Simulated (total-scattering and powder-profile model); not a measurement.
# Peak widths in the powder pattern of BaAlF₅: size and strain

BaAlF₅ in the orthorhombic space group P2₁2₁2₁; a = 4.933 Å, b = 5.605 Å and c = 13.717 Å. The lines were simulated for Cu Kα₁ and Kα₂ radiation with everything equal but the crystallites: large ones, ones of 100 nm and 50 nm, and ones with a microstrain of 0.2 %. The left panel shows the shape that the simulation gives one line, without its neighbours; the right one shows the widths of all lines. All widths are those of the Kα₁ line alone; the Kα₂ line beside it widens the peak that is measured.

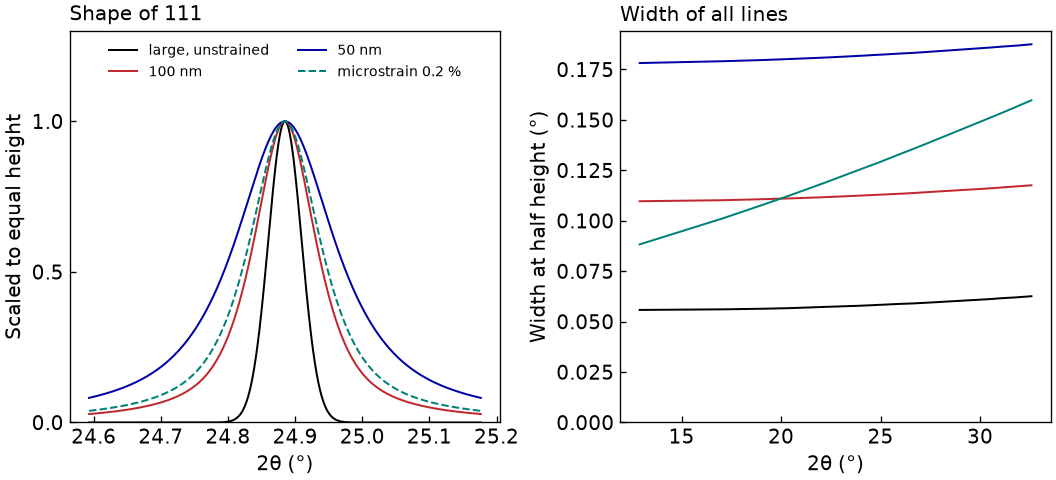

(111) at 24.9° is 0.058° wide for large, unstrained crystallites, which is the instrument's share, and 0.182° for crystallites of 50 nm. Scherrer's formula D = 0.9λ/(β cos θ), with the difference of 0.124° as β, gives 66 nm against the 50 nm put in; the two widths don't simply add, since the instrument's part is Gaussian and that of the size Lorentzian. Microstrain, a spread of the lattice constants, broadens lines by 4ε tan θ and so acts most at high angles (0.088° to 0.160° wide over this range at 0.2 %), while the size broadens them by 1/cos θ, nearly evenly at low angles. That difference tells the two apart.
